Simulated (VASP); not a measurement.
# CrIr₃: electron bands by spin

CrIr₃ (space group Pm3̄m, No. 221); a = 3.814 Å. Computed with r²SCAN in VASP (7 × 7 × 7 k-points). The cell of 4 atoms carries a moment of 1.19 μB. Zero is the Fermi level, the same for both spins.

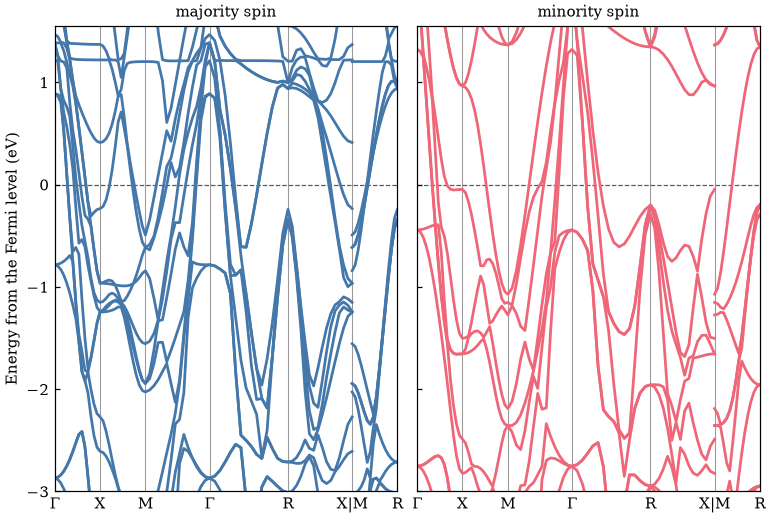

Eight majority bands cross the Fermi level. Five minority bands cross the Fermi level. The bands are those of this one magnetic state; whether another order of the moments lies lower isn't tested here. No spin–orbit coupling is included, which for Ir changes the bands noticeably. The run says nothing on whether this crystal structure is the stable one.

Run time: 2.2 min on 4 MPI ranks of Intel Xeon 6975P-C (Granite Rapids), shared host (VASP, SCF and bands, r2SCAN, spin-polarised, CrIr3, 4 atoms, k-mesh 7×7×7, cutoff 400 eV).
